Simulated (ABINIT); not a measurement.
## Dielectric calculation, with input and output: PtS2 (part 1 of 3)

PtS2 (3 atoms in the cell), computed with Kohn-Sham DFT of a periodic cell, PBEsol, PseudoDojo NC SR PBEsol v0.4 stringent, no spin polarisation (ABINIT 10.8.3).

The structure derives from an entry of the Crystallography Open Database.

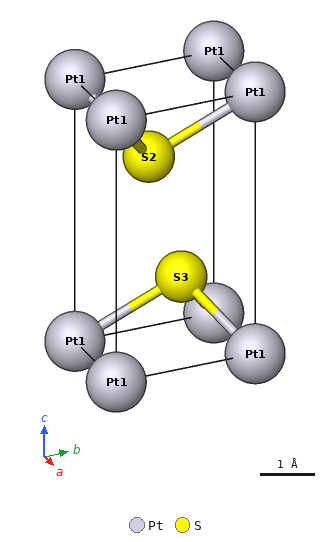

The input geometry (ball-and-stick view of the cell of the calculation, seen slightly off an axis; atoms are numbered from 1 in the order of the input). An atom can appear more than once, as a periodic image. Near neighbours in the periodic cell (some may lie outside the picture): Pt has 6 S at 2.34 Å; S has 3 Pt at 2.34 Å.

## Input file
```
# Datasets
ndtset 3

# Pseudopotentials
pp_dirpath "./"
pseudos "Pt.upf, S.upf"

# Structure
acell 3.5432 3.5432 5.0388 Angstrom
rprim
     1.0000000000     0.0000000000     0.0000000000
    -0.5000000000     0.8660254038     0.0000000000
     0.0000000000     0.0000000000     1.0000000000
ntypat 2
znucl 78 16
natom 3
typat 1 2 2
xred
            0.0            0.0            0.0
            2/3            1/3   0.7730000000
            1/3            2/3   0.2270000000

# Plane-wave basis
ecut 38.0

# k points
ngkpt 4 4 4
nshiftk 1
shiftk 0.0 0.0 0.5

# Exchange and correlation
ixc -116133

# Bands and occupations
nband 15
occopt 1

# SCF cycle
nstep 80
diemac 6.0

# Output
prteig 0
prtebands 0
prtwf 0
prtden 0
prtpot 0

# Dataset 1: ground state
kptopt1 1
tolvrs1 1.0e-15
prtwf1 1

# Dataset 2: derivatives of the wave functions by k
iscf2 -3
rfelfd2 2
rfdir2 1 1 1
getwfk2 1
kptopt2 2
nqpt2 1
qpt2 0.0 0.0 0.0
tolwfr2 1.0e-18
prtwf2 1

# Dataset 3: response at q = 0 to electric field
rfelfd3 3
rfdir3 1 1 1
getwfk3 1
getddk3 2
kptopt3 2
nqpt3 1
qpt3 0.0 0.0 0.0
tolvrs3 1.0e-10
```

## File mrgddb.in
```
merged_DDB
PtS2
2
runo_DS1_DDB
runo_DS3_DDB
```

## File anaddb.abi
```
ddb_filepath "merged_DDB"
output_file "anaddb.abo"
outdata_prefix "ana"
asr 1
chneut 1
dipdip 1
dieflag 2
enunit 0
```

Launched with:
```bash
abinit run.abi > log 2>&1
mrgddb < mrgddb.in > mrgddb.log 2>&1
anaddb anaddb.abi > anaddb.log 2>&1
```

## The program's output
```
.Version 10.8.3 of ABINIT
 DATASET    1 : space group P-3 m 1 (#164); Bravais hP (primitive hexag.)
================================================================================
 Values of the parameters that define the memory need for DATASET  1.
     intxc =       0    ionmov =       0      iscf =       7    lmnmax =       8
     lnmax =       8     mgfft =      54  mpssoang =       4    mqgrid =    3001
     natom =       3  nloc_mem =       1    nspden =       1   nspinor =       1
    nsppol =       1      nsym =      12    n1xccc =    2501    ntypat =       2
    occopt =       1   xclevel =       2
       mpw =        4160          nfft =       86400          nkpt =          10
================================================================================
================================================================================

 DATASET    2 : space group P-3 m 1 (#164); Bravais hP (primitive hexag.)
================================================================================
 Values of the parameters that define the memory need for DATASET  2 (RF).
     intxc =       0      iscf =      -3    lmnmax =       8     lnmax =       8
     mgfft =      54  mpssoang =       4    mqgrid =    3001     natom =       3
  nloc_mem =       1    nspden =       1   nspinor =       1    nsppol =       1
      nsym =      12    n1xccc =    2501    ntypat =       2    occopt =       1
   xclevel =       2
      nfft =       86400          nkpt =          32
================================================================================
================================================================================

 DATASET    3 : space group P-3 m 1 (#164); Bravais hP (primitive hexag.)
================================================================================
 Values of the parameters that define the memory need for DATASET  3 (RF).
     intxc =       0      iscf =       7    lmnmax =       8     lnmax =       8
     mgfft =      54  mpssoang =       4    mqgrid =    3001     natom =       3
  nloc_mem =       1    nspden =       1   nspinor =       1    nsppol =       1
      nsym =      12    n1xccc =    2501    ntypat =       2    occopt =       1
   xclevel =       2
      nfft =       86400          nkpt =          32
================================================================================
================================================================================

--------------------------------------------------------------------------------
------------- Echo of variables that govern the present computation ------------
--------------------------------------------------------------------------------
 -outvars: echo values of preprocessed input variables --------
            acell      6.6956776093E+00  6.6956776093E+00  9.5219520032E+00 Bohr
              amu      1.95080000E+02  3.20660000E+01
           diemac      6.00000000E+00
             ecut      3.80000000E+01 Hartree
           getddk1          0
           getddk2          0
           getddk3          2
           getwfk1          0
           getwfk2          1
           getwfk3          1
             iscf1          7
             iscf2         -3
             iscf3          7
              ixc     -116133
           jdtset        1    2    3
           kptopt1          1
           kptopt2          2
           kptopt3          2
         kptrlatt        4    0    0      0    4    0      0    0    4
          kptrlen      2.67827104E+01
            natom           3
            nband1         15
            nband2         15
            nband3         15
           ndtset           3
            ngfft          40      40      54
             nkpt1         10
             nkpt2         32
             nkpt3         32
             nqpt1          0
             nqpt2          1
             nqpt3          1
            nstep          80
             nsym          12
           ntypat           2
        optdriver1          0
        optdriver2          1
        optdriver3          1
           prtden           0
        prtebands           0
           prteig           0
            prtwf1          1
            prtwf2          1
            prtwf3          0
           rfelfd1          0
           rfelfd2          2
           rfelfd3          3
            rprim      1.0000000000E+00  0.0000000000E+00  0.0000000000E+00
                      -5.0000000000E-01  8.6602540380E-01  0.0000000000E+00
                       0.0000000000E+00  0.0000000000E+00  1.0000000000E+00
           shiftk      0.00000000E+00  0.00000000E+00  5.00000000E-01
          spgroup         164
           tolvrs1     1.00000000E-15
           tolvrs2     0.00000000E+00
           tolvrs3     1.00000000E-10
           tolwfr1     0.00000000E+00
           tolwfr2     1.00000000E-18
           tolwfr3     0.00000000E+00
            typat      1  2  2
           xangst      0.0000000000E+00  0.0000000000E+00  0.0000000000E+00
                       1.7716000000E+00  1.0228337369E+00  3.8949924000E+00
                      -6.5562370348E-17  2.0456674738E+00  1.1438076000E+00
            xcart      0.0000000000E+00  0.0000000000E+00  0.0000000000E+00
                       3.3478388047E+00  1.9328756351E+00  7.3604688985E+00
                      -1.2389492412E-16  3.8657512702E+00  2.1614831047E+00
             xred      0.0000000000E+00  0.0000000000E+00  0.0000000000E+00
                       6.6666666667E-01  3.3333333333E-01  7.7300000000E-01
                       3.3333333333E-01  6.6666666667E-01  2.2700000000E-01
            znucl       78.00000   16.00000

================================================================================

 chkinp: Checking input parameters for consistency, jdtset=   1.

 chkinp: Checking input parameters for consistency, jdtset=   2.

 chkinp: Checking input parameters for consistency, jdtset=   3.

================================================================================
== DATASET  1 ==================================================================

--- !DatasetInfo
iteration_state: {dtset: 1, }
dimensions: {natom: 3, nkpt: 10, mband: 15, nsppol: 1, nspinor: 1, nspden: 1, mpw: 4160, }
cutoff_energies: {ecut:  38.0, pawecutdg:  -1.0, }
electrons: {nelect:   3.00000000E+01, charge:   0.00000000E+00, occopt:   1.00000000E+00, tsmear:   1.00000000E-02, }
meta: {optdriver: 0, ionmov: 0, optcell: 0, iscf: 7, paral_kgb: 0, }
...

 Real(R)+Recip(G) space primitive vectors, cartesian coordinates (Bohr,Bohr^-1):
 R(1)=  6.6956776  0.0000000  0.0000000  G(1)=  0.1493501  0.0862273  0.0000000
 R(2)= -3.3478388  5.7986269  0.0000000  G(2)=  0.0000000  0.1724546  0.0000000
 R(3)=  0.0000000  0.0000000  9.5219520  G(3)=  0.0000000  0.0000000  0.1050205
 Unit cell volume ucvol=  3.6969680E+02 bohr^3
 Angles (23,13,12)=  9.00000000E+01  9.00000000E+01  1.20000000E+02 degrees

 getcut: wavevector=  0.0000  0.0000  0.0000  ngfft=  40  40  54
         ecut(hartree)=     38.000   => boxcut(ratio)=   2.04367

--- Pseudopotential description ------------------------------------------------
- pspini: atom type   1  psp file is ./Pt.upf
  78.00000  18.00000  180301                  znucl, zion, pspdat
12 -116133 3 -1 1358                          pspcod,pspxc,lmax,lloc,mmax
     nproj     2     2     2     2

- pspini: atom type   2  psp file is ./S.upf
  16.00000   6.00000  180301                  znucl, zion, pspdat
12 -116133 2 -1 1146                          pspcod,pspxc,lmax,lloc,mmax
     nproj     2     2     2     0

   1.31929936E+03                                ecore*ucvol(ha*bohr**3)
--------------------------------------------------------------------------------

================================================================================

--- !BeginCycle
iteration_state: {dtset: 1, }
solver: {iscf: 7, nstep: 80, nline: 4, wfoptalg: 0, }
tolerances: {tolvrs: 1.00E-15, }
...

     iter   Etot(hartree)      deltaE(h)  residm     vres2
 ETOT  1  -151.68600851008    -1.517E+02 1.256E-01 3.831E+03
 ETOT  2  -150.99788424718     6.881E-01 5.156E-02 1.324E+04
 ETOT  3  -152.48478466787    -1.487E+00 1.604E-02 9.601E+02
 ETOT  4  -152.61390663446    -1.291E-01 1.766E-02 1.756E+02
 ETOT  5  -152.61837447727    -4.468E-03 7.920E-05 1.375E+02
 ETOT  6  -152.63442826391    -1.605E-02 1.562E-04 1.856E+00
 ETOT  7  -152.63460244056    -1.742E-04 3.515E-05 1.373E+00
 ETOT  8  -152.63480388994    -2.014E-04 9.920E-06 1.146E-02
 ETOT  9  -152.63480815354    -4.264E-06 4.409E-06 9.936E-03
 ETOT 10  -152.63481039622    -2.243E-06 1.131E-06 1.050E-03
 ETOT 11  -152.63481074238    -3.462E-07 4.580E-07 1.480E-04
 ETOT 12  -152.63481081426    -7.188E-08 1.183E-07 1.827E-04
 ETOT 13  -152.63481085618    -4.192E-08 3.964E-08 2.163E-06
 ETOT 14  -152.63481086288    -6.693E-09 1.249E-08 6.268E-06
 ETOT 15  -152.63481086555    -2.677E-09 3.519E-09 7.862E-07
 ETOT 16  -152.63481086626    -7.060E-10 1.190E-09 1.287E-08
 ETOT 17  -152.63481086644    -1.814E-10 3.180E-10 1.902E-07
 ETOT 18  -152.63481086650    -6.224E-11 1.105E-10 1.137E-07
 ETOT 19  -152.63481086653    -2.578E-11 2.923E-11 8.036E-08
 ETOT 20  -152.63481086654    -8.612E-12 9.916E-12 7.625E-09
 ETOT 21  -152.63481086654    -5.087E-12 2.127E-12 9.203E-10
 ETOT 22  -152.63481086654    -1.904E-12 1.016E-12 6.910E-10
 ETOT 23  -152.63481086654    -3.695E-13 1.860E-13 1.098E-10
 ETOT 24  -152.63481086654    -6.537E-13 9.607E-14 2.397E-10
 ETOT 25  -152.63481086654     2.217E-12 1.793E-14 1.159E-10
 ETOT 26  -152.63481086654     1.535E-12 7.937E-15 2.618E-11
 ETOT 27  -152.63481086655    -4.661E-12 1.060E-15 8.521E-13
 ETOT 28  -152.63481086655    -3.865E-12 6.851E-16 1.681E-13
 ETOT 29  -152.63481086654     1.000E-11 1.118E-16 3.147E-14
 ETOT 30  -152.63481086654    -2.245E-12 4.082E-17 1.088E-13
 ETOT 31  -152.63481086654    -2.217E-12 1.190E-17 2.347E-14
 ETOT 32  -152.63481086654     7.077E-12 2.819E-18 1.175E-14
 ETOT 33  -152.63481086654    -7.589E-12 1.002E-18 2.345E-16

 At SCF step   33       vres2   =  2.34E-16 < tolvrs=  1.00E-15 =>converged.

 Cartesian components of stress tensor (hartree/bohr^3)
  sigma(1 1)= -2.16160581E-04  sigma(3 2)=  0.00000000E+00
  sigma(2 2)= -2.16160581E-04  sigma(3 1)=  0.00000000E+00
  sigma(3 3)= -1.57603748E-04  sigma(2 1)=  0.00000000E+00

--- !ResultsGS
iteration_state: {dtset: 1, }
comment   : Summary of ground state results
lattice_vectors:
- [  6.6956776,   0.0000000,   0.0000000, ]
- [ -3.3478388,   5.7986269,   0.0000000, ]
- [  0.0000000,   0.0000000,   9.5219520, ]
lattice_lengths: [   6.69568,    6.69568,    9.52195, ]
lattice_angles: [ 90.000,  90.000, 120.000, ] # degrees, (23, 13, 12)
lattice_volume:   3.6969680E+02
convergence: {deltae: -7.589E-12, res2:  2.345E-16, residm:  1.002E-18, diffor: null, }
etotal    :  -1.52634811E+02
entropy   :   0.00000000E+00
fermie    :   2.74643680E-01
cartesian_stress_tensor: # hartree/bohr^3
- [ -2.16160581E-04,   0.00000000E+00,   0.00000000E+00, ]
- [  0.00000000E+00,  -2.16160581E-04,   0.00000000E+00, ]
- [  0.00000000E+00,   0.00000000E+00,  -1.57603748E-04, ]
pressure_GPa:   5.7854E+00
xred      :
- [  0.0000E+00,   0.0000E+00,   0.0000E+00, Pt]
- [  6.6667E-01,   3.3333E-01,   7.7300E-01,  S]
- [  3.3333E-01,   6.6667E-01,   2.2700E-01,  S]
cartesian_forces: # hartree/bohr
- [  1.07239143E-28,  -1.85743644E-28,   1.15648232E-18, ]
- [ -2.14478285E-28,  -7.42974574E-28,  -2.01975582E-02, ]
- [  1.07239143E-28,   9.28718218E-28,   2.01975582E-02, ]
force_length_stats: {min:   1.15648232E-18, max:   2.01975582E-02, mean:   1.34650388E-02, }
...

 Integrated electronic density in atomic spheres:
```
